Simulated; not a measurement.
# Levels of theory for the phonons of WC (Qusongite, P-6m2)

Aim: how much do the phonons of WC (Qusongite, P-6m2) hang on the functional and the potentials, and what does each cost?

Main program and level: unnamed code; DFT PBEsol, scalar-relativistic, plane waves, PAW; PAW set soft_1, in the first sound run; inputs show where later runs differ.

**1. The structure**

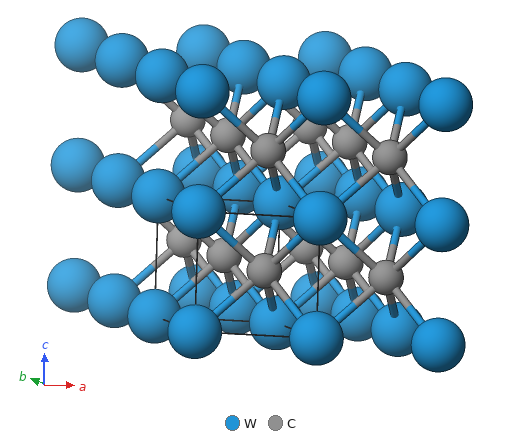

The starting structure, seen slightly off an axis (tungsten blue, carbon grey). 2×3×2 cells are drawn. Bonds to atoms that aren't drawn are left out. Some periodic images of atoms are drawn too.

Coordinates:

```cif
data_structure
_symmetry_space_group_name_H-M 'P-6m2'
_symmetry_Int_Tables_number 187
_cell_length_a 2.9065
_cell_length_b 2.9065
_cell_length_c 2.8366
_cell_angle_alpha 90.000
_cell_angle_beta 90.000
_cell_angle_gamma 120.000
_cell_volume 20.75
loop_
_atom_site_label
_atom_site_type_symbol
_atom_site_symmetry_multiplicity
_atom_site_Wyckoff_symbol
_atom_site_fract_x
_atom_site_fract_y
_atom_site_fract_z
_atom_site_occupancy
W1 W 1 a 0.00000 0.00000 0.00000 1
C1 C 1 f 0.66667 0.33333 0.50000 1
```

**2. Relaxation**

The cell and atoms are relaxed, since residual forces and stress would shift the frequencies.

File input.yaml:

```yaml
crystal:
  lattice:
    - [2.9065, 0.0, 0.0]
    - [-1.45325, 2.5171028361, 0.0]
    - [0.0, 0.0, 2.8366]
  atoms:
    - { symbol: W, position: [0.0, 0.0, 0.0] }
    - { symbol: C, position: [0.6666666667, 0.3333333333, 0.5] }
kpoints:
  mp_grid: { grid: [18, 18, 14] }
hamiltonian:
  xc: pbesol
  pseudopotentials: { kind: paw, paw: { folder: soft_1 }, xc_functional: pbe }
scf:
  occupations: { method: gaussian, width: 0.1 }
output:
  forces: true
  stress: true
  eigenvalues: true
relax:
  adjacent_minimum: "off"
  f_tol: 0.005
  max_steps: 80
  cell: { stress_tol: 0.05 }
```

Launch:

```sh
$ dft run input.yaml --threads 4 --pin off --max-ram 16384MiB --backend cpu --events-out ev --progress --plain --runs-dir out
```

Numbers of over 12 decimals in the logs are rounded to 6 here.

The log of the run:

```text
Engine: dft, aarch64-unknown-linux-gnu
Pseudopotentials: kind: paw
Pseudopotential: W, paw, valence charge 14, recommended cutoff 420 eV (normal), soft_1/W.paw
Pseudopotential: C, paw, valence charge 4, recommended cutoff 420 eV (normal), soft_1/C.paw
Functional definition: PBEsol
  exchange = pbesol_x
  correlation = pbesol_c
Crystal: 2 atoms, lattice volume = 20.752 Å³
Basis set: ecut = 420 eV, 405 PW (Γ), exchange–correlation on 40×40×40 points (8 copies of the dense FFT grid, shifted against one another)
Bands: 13, of which v1, the nominal top of the filled ones, is band 9 counted from 1 (8 counted from 0)
Symmetry: 12 space group operations
Space group: P-6m2 (ITA 187), of the structure as read, at distance tolerance 2.7e-5 Å
k-points: 296 of 4536 (time reversal used)
Non-local potential: W, projectors of the file, l = 0: 3, l = 1: 2, l = 2: 2, l = 3: 1
Non-local potential: C, projectors of the file, l = 0: 2, l = 1: 2, l = 2: 1
PAW form: soft (Blöchl's): semilocal exchange-correlation on the pseudo side does not see the compensation charge
PAW frozen core: W, regenerated for the run's functional, and the local potential with it (the file was generated under x = pbe(κ = 0.804, μ = 0.219515), c = pbe(β = 0.066725))
PAW frozen core: C, regenerated for the run's functional, and the local potential with it (the file was generated under x = pbe(κ = 0.804, μ = 0.219515), c = pbe(β = 0.066725))
PAW one-centre angular grid: W, 590 points (default); XC on 64 Gauss nodes
PAW one-centre angular grid: C, 110 points (default); XC on 64 Gauss nodes
Initial density: superposition of atomic densities (chi_scale 0.1, normalization cell, long waves kept (reshape's long-wave potential 0.00 eV rms))
Initial wavefunctions: pseudopotential atomic-orbital guess
Functional: x = pbesol(κ = 0.804, μ = 0.123457), c = pbesol(β = 0.046)
SCF iter   1: F=—  HF=-10505.933423 eV  |F-HF|=—  |Δ(HF+E_count)|=         —  Δρ=1.29e-1  dr2=4.67e0  ethr=3.10e-3  ⟨swp⟩=5.0  Hψ=18446  notcnv=0
preconditioner: auto → none  [metal: Δε(μ)=0.061 eV  Ē_g=10.786 eV  σ=0.100 eV  W_gap=0.33  n_scr=8 (ndim 8)  ℏωp=25.8 eV  f_vac=0.000  D(μ)=0.16/eV (n_scr^D=0)  sad-step TF]
SCF iter   2: F=—  HF=-10505.363212 eV  |F-HF|=—  |Δ(HF+E_count)|=   5.70e-1  Δρ=9.15e-2  dr2=2.42e0  ethr=3.10e-3  ⟨swp⟩=2.0  Hψ=7388  notcnv=0  defer=1
SCF iter   3: F=—  HF=-10504.748382 eV  |F-HF|=—  |Δ(HF+E_count)|=   6.15e-1  Δρ=9.20e-3  dr2=2.04e-2  ethr=3.10e-3  ⟨swp⟩=2.2  Hψ=6599  notcnv=0  defer=1
SCF iter   4: F=—  HF=-10504.745776 eV  |F-HF|=—  |Δ(HF+E_count)|=   2.61e-3  Δρ=9.57e-4  dr2=9.44e-5  ethr=1.13e-4  ⟨swp⟩=1.2  Hψ=6215  notcnv=0  defer=1
SCF iter   5: F=—  HF=-10504.745844 eV  |F-HF|=—  |Δ(HF+E_count)|=   6.72e-5  Δρ=1.63e-4  dr2=2.57e-6  ethr=5.25e-7  ⟨swp⟩=2.1  Hψ=5993  notcnv=0  defer=1
SCF iter   6: F=-10504.745844 eV  HF=-10504.745844 eV  |F-HF|=4.95e-8  |Δ(HF+E_count)|=   2.16e-7  Δρ=2.46e-5  dr2=8.95e-8  ethr=5.56e-10  ⟨swp⟩=7.0  Hψ=19740  notcnv=0
SCF 1 converged in 6 iterations: F = -10504.745844 eV  dr2 = 8.95e-8
  greatest PAW one-centre occupation: 0.999 electrons in one spin orbital (limit 2), on the W atom at site 0 (counted from 0), in its partial waves of l = 0
relax step   1: F+E_penalty+E_count = -10504.74584374 eV  Δ(F+E_penalty+E_count) = +0.000e0 eV  max|allowed force component| = 1.214e-16 eV/Å  Δτ_max = 0.0000 Å  P = -3.434 GPa  Ω = 20.752 Å³  (6 SCF iters, dr2 threshold 1.00e-7 eV, accepted)
Crystal: 2 atoms, lattice volume = 20.479 Å³
Initial density: handed on by an earlier stage of this run
Initial wavefunctions: those handed on with the density
iter 1 solved again at ethr=9.96e-6 eV; its pass at ethr=3.10e-3 eV (dr2=1.79e-3 eV) is discarded
SCF iter   1: F=—  HF=-10504.747898 eV  |F-HF|=—  |Δ(HF+E_count)|=         —  Δρ=2.68e-3  dr2=1.75e-3  ethr=9.96e-6  ⟨swp⟩=1.0  Hψ=20829  notcnv=0
preconditioner: auto → none  [metal: Δε(μ)=0.071 eV  Ē_g=10.238 eV  σ=0.100 eV  W_gap=0.38  n_scr=8 (ndim 8)  ℏωp=25.9 eV  f_vac=0.000  D(μ)=0.24/eV (n_scr^D=0)]
SCF iter   2: F=—  HF=-10504.747527 eV  |F-HF|=—  |Δ(HF+E_count)|=   3.71e-4  Δρ=1.04e-3  dr2=2.77e-4  ethr=9.70e-6  ⟨swp⟩=1.5  Hψ=4470  notcnv=0
SCF iter   3: F=—  HF=-10504.747462 eV  |F-HF|=—  |Δ(HF+E_count)|=   6.50e-5  Δρ=1.19e-4  dr2=2.02e-6  ethr=1.54e-6  ⟨swp⟩=2.0  Hψ=4710  notcnv=0
SCF iter   4: F=—  HF=-10504.747466 eV  |F-HF|=—  |Δ(HF+E_count)|=   3.32e-6  Δρ=1.91e-5  dr2=3.03e-8  ethr=1.12e-8  ⟨swp⟩=2.4  Hψ=5192  notcnv=0
iter 5 did not close the SCF: its close was put off for the readings that it lacked (scf_convergence_deferred on its scf_iter line)
SCF iter   5: F=-10504.747466 eV  HF=-10504.747466 eV  |F-HF|=9.82e-11  |Δ(HF+E_count)|=   6.31e-9  Δρ=2.10e-6  dr2=3.47e-10  ethr=1.68e-10  ⟨swp⟩=2.6  Hψ=6206  notcnv=0
SCF iter   6: F=-10504.747466 eV  HF=-10504.747466 eV  |F-HF|=5.46e-12  |Δ(HF+E_count)|=  2.00e-11  Δρ=4.57e-7  dr2=9.09e-12  ethr=1.93e-12  ⟨swp⟩=1.0  Hψ=10492  notcnv=0
SCF 2 converged in 6 iterations: F = -10504.747466 eV  dr2 = 9.09e-12
relax step   2: F+E_penalty+E_count = -10504.74746580 eV  Δ(F+E_penalty+E_count) = -1.622e-3 eV  max|allowed force component| = 8.327e-17 eV/Å  Δτ_max = 0.0000 Å  P = +1.921 GPa  Ω = 20.479 Å³  energy of the carried Pulay correction = +3.798e-4 eV  (6 SCF iters, dr2 threshold 2.00e-7 eV, accepted)
Crystal: 2 atoms, lattice volume = 20.578 Å³
iter 1 solved again at ethr=8.81e-7 eV; its pass at ethr=3.10e-3 eV (dr2=1.59e-4 eV) is discarded
SCF iter   1: F=—  HF=-10504.747945 eV  |F-HF|=—  |Δ(HF+E_count)|=         —  Δρ=8.70e-4  dr2=1.67e-4  ethr=8.81e-7  ⟨swp⟩=2.0  Hψ=23219  notcnv=0
preconditioner: auto → none  [metal: Δε(μ)=0.068 eV  Ē_g=10.187 eV  σ=0.100 eV  W_gap=0.37  n_scr=8 (ndim 8)  ℏωp=25.9 eV  f_vac=0.000  D(μ)=0.25/eV (n_scr^D=0)]
SCF iter   2: F=—  HF=-10504.747911 eV  |F-HF|=—  |Δ(HF+E_count)|=   3.42e-5  Δρ=3.29e-4  dr2=2.45e-5  ethr=8.81e-7  ⟨swp⟩=2.1  Hψ=4800  notcnv=0
SCF iter   3: F=—  HF=-10504.747905 eV  |F-HF|=—  |Δ(HF+E_count)|=   5.48e-6  Δρ=4.84e-5  dr2=3.78e-7  ethr=1.36e-7  ⟨swp⟩=2.1  Hψ=4723  notcnv=0
iter 4 did not close the SCF: its close was put off for the readings that it lacked (scf_convergence_deferred on its scf_iter line)
SCF iter   4: F=-10504.747905 eV  HF=-10504.747905 eV  |F-HF|=1.22e-9  |Δ(HF+E_count)|=   6.60e-8  Δρ=7.17e-6  dr2=5.14e-9  ethr=2.10e-9  ⟨swp⟩=2.2  Hψ=5080  notcnv=0
iter 5 did not close the SCF: its close was put off for the readings that it lacked (scf_convergence_deferred on its scf_iter line)
SCF iter   5: F=-10504.747905 eV  HF=-10504.747905 eV  |F-HF|=5.64e-11  |Δ(HF+E_count)|=  8.37e-11  Δρ=9.37e-7  dr2=1.04e-10  ethr=2.86e-11  ⟨swp⟩=2.5  Hψ=6022  notcnv=0
SCF iter   6: F=-10504.747905 eV  HF=-10504.747905 eV  |F-HF|=3.64e-12  |Δ(HF+E_count)|=  9.09e-12  Δρ=1.76e-7  dr2=1.95e-12  ethr=1.00e-12  ⟨swp⟩=1.0  Hψ=10100  notcnv=0
SCF 3 converged in 6 iterations: F = -10504.747905 eV  dr2 = 1.95e-12
relax step   3: F+E_penalty+E_count = -10504.74790534 eV  Δ(F+E_penalty+E_count) = -4.395e-4 eV  max|allowed force component| = 1.573e-16 eV/Å  Δτ_max = 0.0000 Å  P = +0.054 GPa  Ω = 20.578 Å³  energy of the carried Pulay correction = +2.435e-4 eV  (6 SCF iters, dr2 threshold 2.00e-7 eV, accepted)
[...]
relax step   4: F+E_penalty+E_count = -10504.74797593 eV  Δ(F+E_penalty+E_count) = -7.058e-5 eV  max|allowed force component| = 1.943e-16 eV/Å  Δτ_max = 0.0000 Å  P = -0.064 GPa  Ω = 20.581 Å³  energy of the carried Pulay correction = +2.392e-4 eV  (6 SCF iters, dr2 threshold 2.00e-7 eV, accepted)
[...]
relax step   5: F+E_penalty+E_count = -10504.74798157 eV  Δ(F+E_penalty+E_count) = -5.642e-6 eV  max|allowed force component| = 1.665e-16 eV/Å  Δτ_max = 0.0000 Å  P = -0.000 GPa  Ω = 20.578 Å³  energy of the carried Pulay correction = +2.433e-4 eV  (7 SCF iters, dr2 threshold 6.02e-8 eV, accepted)
Initial wavefunctions: pseudopotential atomic-orbital guess (no wavefunctions were taken with the density)
iter 1 solved again at ethr=2.99e-8 eV; its pass at ethr=3.10e-3 eV (dr2=5.37e-6 eV) is discarded
SCF iter   1: F=—  HF=-10504.747744 eV  |F-HF|=—  |Δ(HF+E_count)|=         —  Δρ=2.85e-5  dr2=2.44e-8  ethr=2.99e-8  ⟨swp⟩=3.1  Hψ=29570  notcnv=0
preconditioner: auto → none  [metal: Δε(μ)=0.071 eV  Ē_g=10.187 eV  σ=0.100 eV  W_gap=0.38  n_scr=8 (ndim 8)  ℏωp=25.9 eV  f_vac=0.000  D(μ)=0.25/eV (n_scr^D=0)]
SCF iter   2: F=—  HF=-10504.747748 eV  |F-HF|=—  |Δ(HF+E_count)|=   3.38e-6  Δρ=1.38e-5  dr2=4.69e-9  ethr=1.36e-10  ⟨swp⟩=2.1  Hψ=6157  notcnv=0
SCF iter   3: F=—  HF=-10504.747748 eV  |F-HF|=—  |Δ(HF+E_count)|=   5.35e-9  Δρ=1.20e-6  dr2=3.95e-11  ethr=2.61e-11  ⟨swp⟩=2.0  Hψ=6512  notcnv=0
iter 4 did not close the SCF: its close was put off for the readings that it lacked (scf_convergence_deferred on its scf_iter line)
SCF iter   4: F=-10504.747748 eV  HF=-10504.747748 eV  |F-HF|=3.64e-12  |Δ(HF+E_count)|=  6.18e-11  Δρ=8.78e-8  dr2=6.05e-13  ethr=1.00e-12  ⟨swp⟩=1.0  Hψ=3848  notcnv=0
iter 5 did not close the SCF: its close was put off for the readings that it lacked (scf_convergence_deferred on its scf_iter line)
SCF iter   5: F=-10504.747748 eV  HF=-10504.747748 eV  |F-HF|=1.82e-12  |Δ(HF+E_count)|=  1.82e-12  Δρ=1.14e-8  dr2=3.57e-14  ethr=1.00e-12  ⟨swp⟩=1.0  Hψ=3848  notcnv=0
iter 6 did not close the SCF: its close was put off for the readings that it lacked (scf_convergence_deferred on its scf_iter line)
SCF iter   6: F=-10504.747748 eV  HF=-10504.747748 eV  |F-HF|=1.82e-12  |Δ(HF+E_count)|=    0.00e0  Δρ=1.87e-9  dr2=6.14e-16  ethr=1.00e-12  ⟨swp⟩=1.0  Hψ=3848  notcnv=0
iter 7 did not close the SCF: its close was put off for the readings that it lacked (scf_convergence_deferred on its scf_iter line)
SCF iter   7: F=-10504.747748 eV  HF=-10504.747748 eV  |F-HF|=5.46e-12  |Δ(HF+E_count)|=  1.82e-12  Δρ=8.81e-10  dr2=1.95e-16  ethr=1.00e-12  ⟨swp⟩=1.0  Hψ=3848  notcnv=0
SCF iter   8: F=-10504.747748 eV  HF=-10504.747748 eV  |F-HF|=0.00e0  |Δ(HF+E_count)|=  3.64e-12  Δρ=1.90e-10  dr2=6.16e-18  ethr=1.00e-12  ⟨swp⟩=2.0  Hψ=9953  notcnv=0
SCF 6 converged in 8 iterations: F = -10504.747748 eV  dr2 = 6.16e-18
relax step   6: F+E_penalty+E_count = -10504.74774760 eV  Δ(F+E_penalty+E_count) = +2.340e-4 eV  max|allowed force component| = 1.110e-16 eV/Å  Δτ_max = 0.0000 Å  P = -0.012 GPa  Ω = 20.578 Å³  stress off target by 1.20e-2 GPa  SCF on the basis re-selected at this cell (its energy is not comparable with the rows above)  (8 SCF iters)
basis re-selected at this cell: Δ(F+E_penalty+E_count) = +2.340e-4 eV, ΔP = -0.012 GPa vs the last step (what re-selecting the basis moved, of the pressure what is left beyond the Pulay correction that the steps carried, after the strain that the cell walked since its last selection, with what the two solves' SCF thresholds leave and, on support functions, any second-order correction that the steps lacked; it is no m [...]
SCF converged after 8 iterations
Free energy (F): -10504.747748 eV
Harris-Foulkes:  -10504.747748 eV  (|F-HF|=0.00e0)
Internal energy: -10504.746494 eV  (E = F + TS)
E sigma→0 (E₀):  -10504.747121 eV
Entropy (-TS):   -0.001253 eV (-0.627 meV/atom)
Fermi energy:    20.494002 eV
--- Per-component energies (eV) ---
  E_band       = -59.817114
  E_kinetic    = 509.816356
  E_local      = -597.766729  (includes V_loc(G=0)·N_el)
  E_nonlocal   = -0.107998
  E_hartree    = 245.358107
  E_xc         = -314.014945
  E_vxc        = -290.762624  (∫ρ·V_xc dr)
  E_paw        = -8546.956228  (= ΣΔE_a)
  E_vpaw       = -171.712499  (= ΣTr[D̂ρ^β])
  E_aug_tail   = 0.000165  (compensation charges beyond the density's cutoff)
  E_ewald      = -1801.318181
  E_core_change = 0.242958  (= ΣΔE_core)
  E_smearing   = -0.001253  (= −TS)
  E_closure    = -0.000000  (closes the sum)
  Σ components = -10504.747748   (vs F -10504.747748, Δ=0.00e0)
--- Forces (eV/Å), atoms counted from 1 ---
  atom   1  W     -0.00000000     0.00000000     0.00000000
  atom   2  C     -0.00000000     0.00000000     0.00000000
  max |Σ_I F_I| component: 2.22e-16 eV/Å
--- Stress (GPa, compression-positive) ---
       -0.011979      -0.000000       0.000000
       -0.000000      -0.011979      -0.000000
        0.000000      -0.000000      -0.011391
  P = ⅓ Tr σ = -0.0118 GPa (-0.118 kbar)
--- Band table (eV; the first three rows and the last of 296) ---
  k-point 0: bands = [... 5 lower, 16.1153, 17.1184, 17.1184, 20.6105, 23.7602, 23.7602, 26.1833, 26.1833]
  k-point 1: bands = [... 5 lower, 16.0590, 17.1760, 17.1760, 20.5876, 23.3108, 23.3108, 26.4550, 26.4550]
  k-point 2: bands = [... 5 lower, 15.8093, 17.3432, 17.3432, 20.6648, 22.4241, 22.4241, 26.7673, 26.7673]
  k-point 295: bands = [... 5 lower, 13.1814, 15.0620, 18.9125, 19.8371, 24.9562, 27.0020, 28.2032, 29.6785]
--- Relaxed structure (5 steps of the walk, 5 accepted, 1 SCFs on fresh bases) ---
  F+E_penalty+E_count = -10504.74774760 eV   max|allowed force component| = 1.110e-16 eV/Å   (the final SCF, on the basis selected at the relaxed cell)
  cell:  # Å, volume = 20.5778 Å³
    - [2.898613, -8.756630895331636e-19, 0]
    - [-1.449306, 2.510272, 0]
    - [0, 0, 2.828056]
  atoms:
    - { symbol: W, position: [-3.700743415524894e-17, 0, 0] }
    - { symbol: C, position: [0.666667, 0.333333, 0.5] }
```

Run time: 12 s. Hardware: 4 threads of Arm Neoverse V2, shared host; peak memory 0.42 GiB.

Step by step:

| step | energy less that of the first step (eV) | largest force component (eV/Å) | pressure (GPa) | volume (Å³) |
| --- | --- | --- | --- | --- |
| 1 | 0.0000 | 0.0000 | -3.43 | 20.75 |
| 2 | -0.0016 | 0.0000 | 1.92 | 20.48 |
| 3 | -0.0021 | 0.0000 | 0.05 | 20.58 |
| 4 | -0.0021 | 0.0000 | -0.06 | 20.58 |
| 5 | -0.0021 | 0.0000 | 0.00 | 20.58 |
| 6* | -0.0019 | 0.0000 | -0.01 | 20.58 |

Relaxation steps marked * repeat the geometry before them on a plane-wave basis chosen anew for their cell, so energy and pressure can jump there.

The run keeps the 12 symmetry operations that it works with, so distortions that break them were not tested.

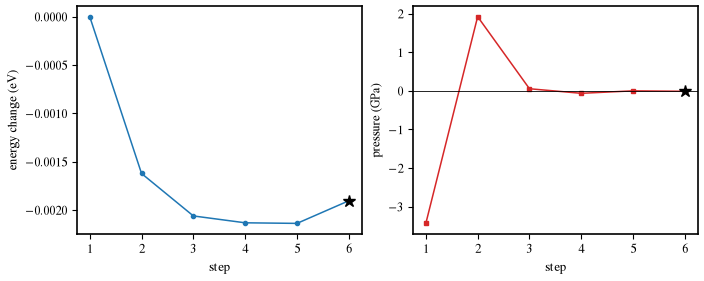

Energy and pressure along the relaxation. Stars mark steps on a basis chosen anew.

| conventional cell, symmetrised | before | after | change |
| --- | --- | --- | --- |
| a (Å) | 2.907 | 2.899 | -0.3 % |
| b (Å) | 2.907 | 2.899 | -0.3 % |
| c (Å) | 2.837 | 2.828 | -0.3 % |
| volume (Å³/atom) | 10.38 | 10.29 | -0.8 % |

Final coordinates:

```
W C
1.0
     2.89861    0.00000    0.00000
    -1.44931    2.51027    0.00000
     0.00000    0.00000    2.82806
W C
1 1
Direct
  0.00000 0.00000 0.00000
  0.66667 0.33333 0.50000
```

This step gave:

| Quantity | Value |
| --- | --- |
| pressure | -0.01178 GPa |
| volume per atom | 10.29 Å³ |
| gap on the k-mesh | 0 eV |

In this step the volume went from 10.38 to 10.29 Å³/atom.

**3. Tight relaxation**

Phonons need a cell at rest on their own settings, so the relaxation is repeated with tight tolerances on forces and stress, using the mesh and the filling of the phonon run that follows.

input.yaml, the sections that differ from step 2:

```yaml
crystal:
  lattice:
    - [2.8986127281, 0.0, 0.0]
    - [-1.449306364, 2.5102722582, 0.0]
    - [0.0, 0.0, 2.8280563943]
  atoms:
    - { symbol: W, position: [0.0, 0.0, 0.0] }
    - { symbol: C, position: [0.6666666667, 0.3333333333, 0.5] }
kpoints:
  mp_grid: { grid: [18, 18, 16] }
scf:
  occupations: { method: methfessel_paxton, width: 0.2 }
relax:
  adjacent_minimum: "off"
  f_tol: 0.001
  max_steps: 60
  cell: { stress_tol: 0.01 }
# hamiltonian, output: as in step 2
```

The log of the run:

```text
[...]
Crystal: 2 atoms, lattice volume = 20.578 Å³
Basis set: ecut = 420 eV, 405 PW (Γ), exchange–correlation on 40×40×40 points (8 copies of the dense FFT grid, shifted against one another)
Bands: 13, of which v1, the nominal top of the filled ones, is band 9 counted from 1 (8 counted from 0)
Symmetry: 12 space group operations
[...]
k-points: 333 of 5184 (time reversal used)
[...]
k-point 332: bands = [... 5 lower, 13.1814, 15.0623, 18.9128, 19.8366, 24.9554, 27.0016, 28.2028, 29.6778]
--- Relaxed structure (3 steps of the walk, 2 accepted, 1 SCFs on fresh bases) ---
[...]
cell:  # Å, volume = 20.5779 Å³
    - [2.898596, -2.8867451465748727e-11, 0]
    - [-1.449298, 2.510257, 0]
    - [0, 0, 2.828097]
  atoms:
    - { symbol: W, position: [-3.700743415524894e-17, 0, 0] }
    - { symbol: C, position: [0.666667, 0.333333, 0.500000] }
[key lines of the parts left out:]
SCF converged after 4 iterations
Free energy (F): -10504.746435 eV
Fermi energy:    20.493507 eV
P = ⅓ Tr σ = -0.0001 GPa (-0.001 kbar)
```

The job ended after 9.2 s (4 threads; peak memory 0.43 GiB).

Little changed from the start: no atom moved by 0.005 Å and no cell edge by 0.1 %.

This step gave:

```yaml
pressure: -1.40e-4 GPa
```

The forces vanish by symmetry and the pressure is 0.000 GPa, within the tolerances set. The cell now holds 10.29 Å³/atom.

(Continued in part 2 of 3.)

[Logs are printed without paths, hosts, clocks, repeated set-up lines and the standing remarks that a program may print on its own settings, such as how far it seeks lower states.]

[Hosts, paths, dates, database ids (printed as entryN), source tags and the programs' standing remarks are cut or masked in the printed files.]
